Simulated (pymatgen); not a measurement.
# X-ray and neutron powder patterns of RbPH₂O₄

RbPH₂O₄, tetragonal, space group I4̄2d (No. 122), a = 7.630 Å and c = 7.481 Å (computed by DFT). The two patterns below are simulations from the same structure, for Co Kα radiation (1.7903 Å) and neutrons of 1.494 Å (without magnetic scattering). The axis d doesn’t depend on the wavelength, so lines of the same planes stand at the same place.

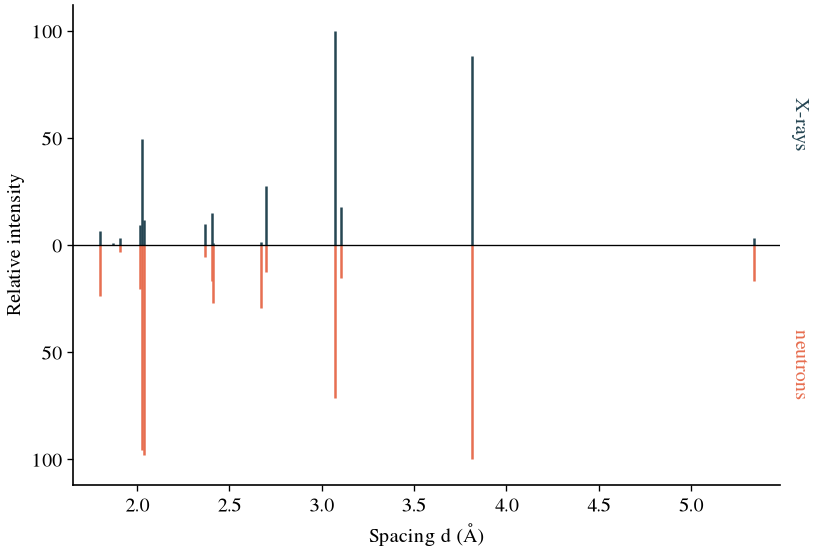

In the range that both cover, (112) (d = 3.074 Å) is the strongest line with X-rays and (200) (d = 3.815 Å) with neutrons. (321) goes from 12 % with X-rays to 98 % with neutrons. (112) goes from 100 % with X-rays to 72 % with neutrons. X-rays scatter from electrons, so Rb with 37 of them outweighs H with 1, and the atoms' scattering falls off towards small d. Neutrons scatter from nuclei, without such a fall-off, and with scattering lengths that have nothing to do with the number of electrons: 7.1 fm for Rb, 5.1 fm for P, 5.8 fm for O and −3.7 fm for H. The negative sign of H means a phase opposite to that of the other nuclei. The X-ray pattern was computed with B factors of 0.6 to 1.1 Å², the neutron pattern with the atoms at rest. Both patterns are scaled to their strongest line in the range shown; lines under about 1 % are missing. Whether RbPH₂O₄ takes this structure at room conditions isn't tested here.

Wall times of the underlying runs (pymatgen, RbPH2O4), all on 1 thread of Arm Neoverse V1, shared host:

| run | wall time |
| --- | --- |
| X-ray powder pattern | 1.5 s |
| neutron powder pattern | 1.5 s |
